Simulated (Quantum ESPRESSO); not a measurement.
# Magnetic state of MnAu4 from several starts, part 2 of 2

Aim: find out which collinear order of MnAu4 costs least.

Quantum ESPRESSO 7.5; PBEsol; plane waves with GBRV 1.5 PBEsol potentials, no spin-orbit coupling.

So far, absolute magnetization (μB): step 2 (run 1 (ferro +)) 4.49.

## (3) Start 2: antiferro q=(0,0,1/2) +−

The cell is doubled to 10 atoms to hold this order. The wavevector q is in fractions of the reciprocal vectors of the crystal's primitive cell, as the cells of these inputs are built from it; moments change sign between cells as cos(2π q·R).

Input file pw.in:

```
&CONTROL
  calculation = 'scf'
  prefix = 'pwscf'
  outdir = './tmp'
  pseudo_dir = './pseudo'
  disk_io = 'nowf'
/
&SYSTEM
  ibrav = 0
  celldm(1) = 8
  nat = 10
  ntyp = 3
  ecutwfc = 40
  ecutrho = 280
  nbnd = 74
  occupations = 'smearing'
  smearing = 'fd'
  degauss = 0.00734986
  nspin = 2
  starting_magnetization(1) = 0.2333
  starting_magnetization(2) = -0.2333
  starting_magnetization(3) = 0
/
&ELECTRONS
  conv_thr = 2d-08
  electron_maxstep = 150
  mixing_beta = 0.3
/
ATOMIC_SPECIES
Mn1    54.9380 mn_pbesol_v1.5.uspp.F.UPF
Mn2    54.9380 mn_pbesol_v1.5.uspp.F.UPF
Au    196.9666 au_pbesol_v1.uspp.F.UPF
CELL_PARAMETERS alat
  -0.7713098232084    0.7713098232084    0.4726816080395
   0.7713098232084   -0.7713098232084    0.4726816080395
   1.5426196464168    1.5426196464168   -0.9453632160790
ATOMIC_POSITIONS crystal
Mn1     0.0000000000    0.0000000000    0.0000000000
Mn2     0.0000000000    0.0000000000    0.5000000000
Au      0.6015449600    0.7953882600    0.1984666150
Au      0.6015449600    0.7953882600    0.6984666150
Au      0.7953882600    0.3984550400    0.0969216500
Au      0.7953882600    0.3984550400    0.5969216500
Au      0.2046117400    0.6015449600    0.4030783500
Au      0.2046117400    0.6015449600    0.9030783500
Au      0.3984550400    0.2046117400    0.3015333850
Au      0.3984550400    0.2046117400    0.8015333850
K_POINTS automatic
8 8 4 0 0 0
```

Launch:

```
$ OMP_NUM_THREADS=1 mpirun -n 4 pw.x -nk 4 -in pw.in > pw.out
```

The program printed:

```text
[banner, memory and clock lines left out]
Program PWSCF v.7.5 starts

     Message from routine setup:
     using ibrav=0 with symmetry is DISCOURAGED, use correct ibrav instead

     bravais-lattice index     =            0
     lattice parameter (alat)  =       8.0000  a.u.
     unit-cell volume          =    1151.8247 (a.u.)^3
     number of atoms/cell      =           10
     number of atomic types    =            3
     number of electrons       =       118.00
     number of Kohn-Sham states=           74
     kinetic-energy cutoff     =      40.0000  Ry
     charge density cutoff     =     280.0000  Ry
     scf convergence threshold =      2.0E-08
     mixing beta               =       0.3000
     number of iterations used =            8  plain     mixing
     Exchange-correlation= SLA  PW   PSX  PSC
                           (   1   4  10   8   0   0   0)

     celldm(1)=   8.000000  celldm(2)=   0.000000  celldm(3)=   0.000000
     celldm(4)=   0.000000  celldm(5)=   0.000000  celldm(6)=   0.000000

     crystal axes: (cart. coord. in units of alat)
               a(1) = (  -0.771310   0.771310   0.472682 )
               a(2) = (   0.771310  -0.771310   0.472682 )
               a(3) = (   1.542620   1.542620  -0.945363 )

     reciprocal axes: (cart. coord. in units 2 pi/alat)
               b(1) = (  0.000000  0.648248  1.057794 )
               b(2) = (  0.648248  0.000000  1.057794 )
               b(3) = (  0.324124  0.324124  0.000000 )

     PseudoPot. # 1 for Mn read from file:
     mn_pbesol_v1.5.uspp.F.UPF
     Pseudo is Ultrasoft + core correction, Zval = 15.0

     PseudoPot. # 2 for Mn read from file:
     mn_pbesol_v1.5.uspp.F.UPF
     Pseudo is Ultrasoft + core correction, Zval = 15.0

     PseudoPot. # 3 for Au read from file:
     au_pbesol_v1.uspp.F.UPF
     Pseudo is Ultrasoft + core correction, Zval = 11.0

     atomic species   valence    mass     pseudopotential
     Mn1              15.00    54.93800     Mn( 1.00)
     Mn2              15.00    54.93800     Mn( 1.00)
     Au               11.00   196.96660     Au( 1.00)

     Starting magnetic structure
     atomic species   magnetization
     Mn1             0.233
     Mn2            -0.233
     Au              0.000

      4 Sym. Ops., with inversion, found

   Cartesian axes

     site n.     atom                  positions (alat units)
         1        Mn1    tau(   1) = (   0.0000000   0.0000000   0.0000000  )
         2        Mn2    tau(   2) = (   0.7713098   0.7713098  -0.4726816  )
         3        Au     tau(   3) = (   0.4556717   0.1566453   0.4726816  )
         4        Au     tau(   4) = (   1.2269816   0.9279551  -0.0000000  )
         5        Au     tau(   5) = (  -0.1566453   0.4556717   0.4726816  )
         6        Au     tau(   6) = (   0.6146646   1.2269816   0.0000000  )
         7        Au     tau(   7) = (   0.9279551   0.3156381   0.0000000  )
         8        Au     tau(   8) = (   1.6992649   1.0869479  -0.4726816  )
         9        Au     tau(   9) = (   0.3156381   0.6146646   0.0000000  )
        10        Au     tau(  10) = (   1.0869479   1.3859744  -0.4726816  )

     number of k points=    78  Fermi-Dirac smearing, width (Ry)=  0.0073
                       cart. coord. in units 2pi/alat
        k(    1) = (   0.0000000   0.0000000   0.0000000), wk =   0.0039062
        k(    2) = (   0.0810310   0.0810310   0.0000000), wk =   0.0078125
        k(    3) = (  -0.1620620  -0.1620620   0.0000000), wk =   0.0039062
        k(    4) = (   0.0810310   0.0000000   0.1322243), wk =   0.0156250
        k(    5) = (   0.1620620   0.0810310   0.1322243), wk =   0.0156250
        [... 73 further k-points ...]

     Dense  grid:    91115 G-vectors     FFT dimensions: (  54,  54, 108)

     Smooth grid:    39351 G-vectors     FFT dimensions: (  40,  40,  80)

     Check: negative core charge=   -0.000009
     Generating pointlists ...
     new r_m :   0.2784 (alat units)  2.2274 (a.u.) for type    1
     new r_m :   0.2784 (alat units)  2.2274 (a.u.) for type    2
     new r_m :   0.2776 (alat units)  2.2206 (a.u.) for type    3

     Initial potential from superposition of free atoms

     starting charge     116.9990, renormalised to     118.0000
     Starting wfcs are   98 randomized atomic wfcs

     Self-consistent Calculation

     iteration #  1     ecut=    40.00 Ry     beta= 0.30
     Davidson diagonalization with overlap
     ethr =  1.00E-02,  avg # of iterations =  2.2

     total energy              =   -1338.67119275 Ry
     estimated scf accuracy    <       4.52218758 Ry

     total magnetization       =    -0.00 Bohr mag/cell
     absolute magnetization    =     6.64 Bohr mag/cell

     iteration #  2     ecut=    40.00 Ry     beta= 0.30
     Davidson diagonalization with overlap
     ethr =  3.83E-03,  avg # of iterations =  3.0

     total energy              =   -1338.51065176 Ry
     estimated scf accuracy    <      18.86006890 Ry

     total magnetization       =    -0.00 Bohr mag/cell
     absolute magnetization    =     2.96 Bohr mag/cell

     [... further iterations left out ...]

     iteration # 14     ecut=    40.00 Ry     beta= 0.30
     Davidson diagonalization with overlap
     ethr =  2.36E-10,  avg # of iterations =  3.9

     negative rho (up, down):  2.366E-04 2.366E-04

     total energy              =   -1340.18806464 Ry
     estimated scf accuracy    <       0.00000008 Ry

     total magnetization       =    -0.00 Bohr mag/cell
     absolute magnetization    =     8.98 Bohr mag/cell

     iteration # 15     ecut=    40.00 Ry     beta= 0.30
     Davidson diagonalization with overlap
     ethr =  6.82E-11,  avg # of iterations =  2.4

     negative rho (up, down):  2.364E-04 2.364E-04

     Magnetic moment per site  (integrated on atomic sphere of radius R)
     atom   1 (R=0.278)  charge= 13.6632  magn=  4.0530
     atom   2 (R=0.278)  charge= 13.6632  magn= -4.0530
     atom   3 (R=0.278)  charge=  9.2735  magn=  0.0157
     atom   4 (R=0.278)  charge=  9.2735  magn= -0.0157
     atom   5 (R=0.278)  charge=  9.2744  magn=  0.0424
     atom   6 (R=0.278)  charge=  9.2744  magn= -0.0424
     atom   7 (R=0.278)  charge=  9.2744  magn= -0.0424
     atom   8 (R=0.278)  charge=  9.2744  magn=  0.0424
     atom   9 (R=0.278)  charge=  9.2735  magn= -0.0157
     atom  10 (R=0.278)  charge=  9.2735  magn=  0.0157

     End of self-consistent calculation

     Number of k-points >= 100: set verbosity='high' to print the bands.

     the Fermi energy is    14.8704 ev

!    total energy              =   -1340.18806466 Ry
     estimated scf accuracy    <          7.5E-09 Ry
     smearing contrib. (-TS)   =      -0.00919504 Ry
     internal energy E=F+TS    =   -1340.17886963 Ry

     The total energy is F=E-TS. E is the sum of the following terms:
     one-electron contribution =    -159.17654720 Ry
     hartree contribution      =     200.11839258 Ry
     xc contribution           =    -548.40716064 Ry
     ewald contribution        =    -832.71355436 Ry

     total magnetization       =    -0.00 Bohr mag/cell
     absolute magnetization    =     8.98 Bohr mag/cell

     convergence has been achieved in  15 iterations
```

Elapsed: 10 min, on 4 MPI ranks of Arm Neoverse V1, shared host; peak memory 2 GiB.

Spin moment in the atom's sphere by atom:

| atom | spin moment in the atom's sphere (μB) |
| --- | --- |
| Mn1 | 4.05 |
| Mn2 | -4.05 |
| Au3 | 0.02 |
| Au4 | -0.02 |
| Au5 | 0.04 |
| Au6 | -0.04 |
| Au7 | -0.04 |
| Au8 | 0.04 |
| Au9 | -0.02 |
| Au10 | 0.02 |

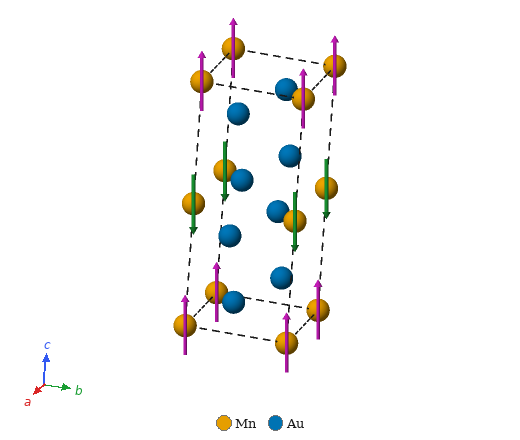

Spin moment in the atom's sphere as arrows, the longest 4.05 μB. Up and down stand for the sign. Arrows give size and sign along the axis of quantisation, drawn up and down the page. The two directions have two colours. Some periodic images of atoms are drawn too.

Numbers from this step:

```yaml
smearing_term_ts: 0.1251 eV
magnetization: 0 μB
absolute_magnetization: 8.978 μB
final_state: antiferromagnetic
```

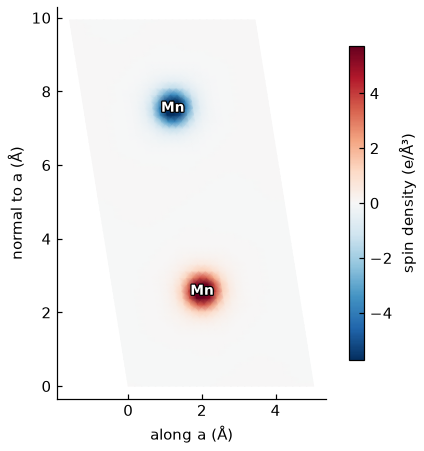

Spin density in the ac plane at fractional y = 0.000, with atoms of Mn within 0.2 Å of it. The map starts off the cell's origin, so that atoms lie inside it.

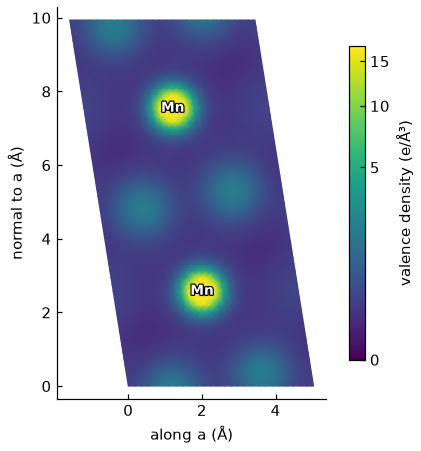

Valence density in the ac plane at fractional y = 0.000, with atoms of Mn within 0.2 Å of it. It is the smooth field of the valence electrons, not physical close to the nuclei. The map starts off the cell's origin, so that atoms lie inside it. The colour scale is stretched toward low values.

## (4) Start 3: antiferro q=(1/2,1/2,1/2) +−

This order needs a doubled cell of 10 atoms.

Input file pw.in:

```
&CONTROL
  calculation = 'scf'
  prefix = 'pwscf'
  outdir = './tmp'
  pseudo_dir = './pseudo'
  disk_io = 'nowf'
/
&SYSTEM
  ibrav = 0
  celldm(1) = 8
  nat = 10
  ntyp = 3
  ecutwfc = 40
  ecutrho = 280
  nbnd = 74
  occupations = 'smearing'
  smearing = 'fd'
  degauss = 0.00734986
  nspin = 2
  starting_magnetization(1) = 0.2333
  starting_magnetization(2) = -0.2333
  starting_magnetization(3) = 0
/
&ELECTRONS
  conv_thr = 2d-08
  electron_maxstep = 150
  mixing_beta = 0.3
/
ATOMIC_SPECIES
Mn1    54.9380 mn_pbesol_v1.5.uspp.F.UPF
Mn2    54.9380 mn_pbesol_v1.5.uspp.F.UPF
Au    196.9666 au_pbesol_v1.uspp.F.UPF
CELL_PARAMETERS alat
  -1.5426196464168    1.5426196464168    0.9453632160790
   0.0000000000000    0.0000000000000    0.9453632160790
   0.0000000000000    1.5426196464168    0.0000000000000
ATOMIC_POSITIONS crystal
Mn1     0.0000000000    0.0000000000    0.0000000000
Mn2     0.5000000000    0.0000000000    0.0000000000
Au      0.7046117350    0.7953882600    0.3969332300
Au      0.2046117350    0.7953882600    0.3969332300
Au      0.1015449600    0.3984550400    0.1938433000
Au      0.6015449600    0.3984550400    0.1938433000
Au      0.3984550400    0.6015449600    0.8061567000
Au      0.8984550400    0.6015449600    0.8061567000
Au      0.7953882650    0.2046117400    0.6030667700
Au      0.2953882650    0.2046117400    0.6030667700
K_POINTS automatic
4 8 8 0 0 0
```

The program printed:

```text
     [... lines left out ...]
Program PWSCF v.7.5 starts
     [... lines left out ...]
     number of atoms/cell      =           10
     [... lines left out ...]
     number of electrons       =       118.00
     number of Kohn-Sham states=           74
     kinetic-energy cutoff     =      40.0000  Ry
     charge density cutoff     =     280.0000  Ry
     scf convergence threshold =      2.0E-08
     [... lines left out ...]
      8 Sym. Ops., with inversion, found
     [... lines left out ...]
     number of k points=    46  Fermi-Dirac smearing, width (Ry)=  0.0073
     [... lines left out ...]
     iteration # 15     ecut=    40.00 Ry     beta= 0.30
     [... lines left out ...]
     Magnetic moment per site  (integrated on atomic sphere of radius R)
     atom   1 (R=0.278)  charge= 13.6614  magn=  4.0698
     atom   2 (R=0.278)  charge= 13.6614  magn= -4.0699
     atom   3 (R=0.278)  charge=  9.2744  magn=  0.0172
     atom   4 (R=0.278)  charge=  9.2744  magn= -0.0172
     atom   5 (R=0.278)  charge=  9.2745  magn=  0.0172
     atom   6 (R=0.278)  charge=  9.2745  magn= -0.0172
     atom   7 (R=0.278)  charge=  9.2745  magn= -0.0172
     atom   8 (R=0.278)  charge=  9.2745  magn=  0.0172
     atom   9 (R=0.278)  charge=  9.2744  magn= -0.0172
     atom  10 (R=0.278)  charge=  9.2744  magn=  0.0172
     [... lines left out ...]
     the Fermi energy is    14.8789 ev
!    total energy              =   -1340.18604285 Ry
     estimated scf accuracy    <       0.00000001 Ry
     smearing contrib. (-TS)   =      -0.00913416 Ry
     [... lines left out ...]
     total magnetization       =    -0.00 Bohr mag/cell
     absolute magnetization    =     8.95 Bohr mag/cell
     convergence has been achieved in  15 iterations
```

Run time: 6.4 min. Hardware: 4 MPI ranks; peak memory 1.4 GiB.

Spin moment in the atom's sphere by atom:

| atom | spin moment in the atom's sphere (μB) |
| --- | --- |
| Mn1 | 4.07 |
| Mn2 | -4.07 |
| Au3 | 0.02 |
| Au4 | -0.02 |
| Au5 | 0.02 |
| Au6 | -0.02 |
| Au7 | -0.02 |
| Au8 | 0.02 |
| Au9 | -0.02 |
| Au10 | 0.02 |

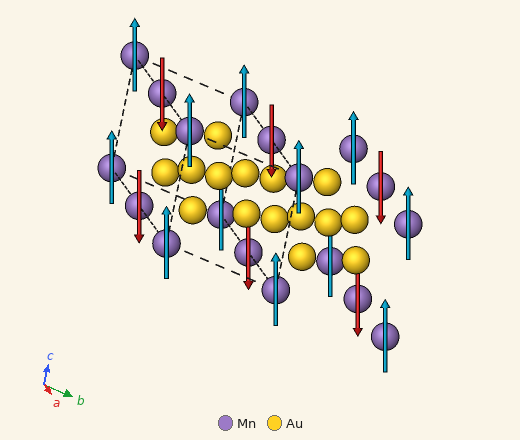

Spin moment in the atom's sphere as arrows, the longest 4.07 μB. Up and down stand for the sign. Arrows give size and sign along the axis of quantisation, drawn up and down the page. The two directions have two colours. 1×2×1 cells are drawn. Some periodic images of atoms are drawn too.

Numbers from this step:

```yaml
smearing_term_ts: 0.1243 eV
magnetization: 0 μB
absolute_magnetization: 8.945 μB
final_state: antiferromagnetic
```

## (5) Run 4 (no spin polarisation)

Input file pw.in:

```
&CONTROL
  calculation = 'scf'
  prefix = 'pwscf'
  outdir = './tmp'
  pseudo_dir = './pseudo'
  disk_io = 'nowf'
/
&SYSTEM
  ibrav = 0
  celldm(1) = 8
  nat = 5
  ntyp = 2
  ecutwfc = 40
  ecutrho = 280
  nbnd = 39
  occupations = 'smearing'
  smearing = 'fd'
  degauss = 0.00734986
/
&ELECTRONS
  conv_thr = 1d-08
  electron_maxstep = 150
  mixing_beta = 0.3
/
ATOMIC_SPECIES
Mn     54.9380 mn_pbesol_v1.5.uspp.F.UPF
Au    196.9666 au_pbesol_v1.uspp.F.UPF
CELL_PARAMETERS alat
  -0.7713098232084    0.7713098232084    0.4726816080395
   0.7713098232084   -0.7713098232084    0.4726816080395
   0.7713098232084    0.7713098232084   -0.4726816080395
ATOMIC_POSITIONS crystal
Mn      0.0000000000    0.0000000000    0.0000000000
Au      0.6015449600    0.7953882600    0.3969332300
Au      0.7953882600    0.3984550400    0.1938433000
Au      0.2046117400    0.6015449600    0.8061567000
Au      0.3984550400    0.2046117400    0.6030667700
K_POINTS automatic
8 8 8 0 0 0
```

The program printed:

```text
     [... lines left out ...]
Program PWSCF v.7.5 starts
     [... lines left out ...]
     number of atoms/cell      =            5
     [... lines left out ...]
     number of electrons       =        59.00
     number of Kohn-Sham states=           39
     kinetic-energy cutoff     =      40.0000  Ry
     charge density cutoff     =     280.0000  Ry
     scf convergence threshold =      1.0E-08
     [... lines left out ...]
      8 Sym. Ops., with inversion, found
     [... lines left out ...]
     number of k points=    78  Fermi-Dirac smearing, width (Ry)=  0.0073
     [... lines left out ...]
     iteration # 25     ecut=    40.00 Ry     beta= 0.30
     [... lines left out ...]
     the Fermi energy is    14.6305 ev
!    total energy              =    -669.94882879 Ry
     estimated scf accuracy    <          6.6E-09 Ry
     smearing contrib. (-TS)   =      -0.02440942 Ry
     [... lines left out ...]
     convergence has been achieved in  25 iterations
```

It took 1.8 min on 4 MPI ranks; peak memory 0.74 GiB.

This step gave:

```yaml
smearing_term_ts: 0.3321 eV
final_state: non-magnetic (no spin polarisation)
```

## (6) Ranking

An order is kept where moments of 0.15 μB or more survive with the typed signs; meshes match where a doubled cell samples the same k points as the first cell.

Orders:

| start | final state | typed order kept | energy over the lowest (meV a seeded atom) | largest site moment (μB) | net moment (μB a cell of the first run) | mesh matched | CPU time (s) |
| --- | --- | --- | --- | --- | --- | --- | --- |
| ferro + | ferromagnetic | yes | 0 | 4.02 | 4.16 | yes | 566.6 |
| antiferro q=(0,0,1/2) +- | antiferromagnetic | yes | 78.2 | 4.053 | 0 | yes | 2402 |
| antiferro q=(1/2,1/2,1/2) +- | antiferromagnetic | yes | 91.95 | 4.07 | 0 | yes | 1542 |
| no spin polarisation | non-magnetic | - | 2054 | 0 | 0 | yes | 443 |

## (7) Outcome

```json
{"lowest state found": "ferromagnetic (from ferro +)", "largest site moment": "4.02 μB", "next state with moments": "antiferromagnetic, 78.2 meV a seeded atom higher", "state without moments": "2054 meV a seeded atom higher"}
```

In words: Forming the moments gains more than four times the spread of the orders, as local moments do. Only these 4 starts were compared; other wavevectors, canted and longer-period orders were not. Energies are free energies at an electronic temperature of 1160 K, which lowers moments and differences where the moments are itinerant.

[Logs and program files are shortened in this print: banners, set-up blocks, solver, clock and traceback lines can be left out without a mark of their own.]

[Logs are printed without paths, hosts, clocks, repeated set-up lines and the standing remarks that a program may print on its own settings, such as how far it seeks lower states.]

[Hosts, paths, dates, database ids (printed as entryN), source tags and the programs' standing remarks are cut or masked in the printed files.]

[Where a cell is said to come from a database of computed structures, the database is the Materials Project.]
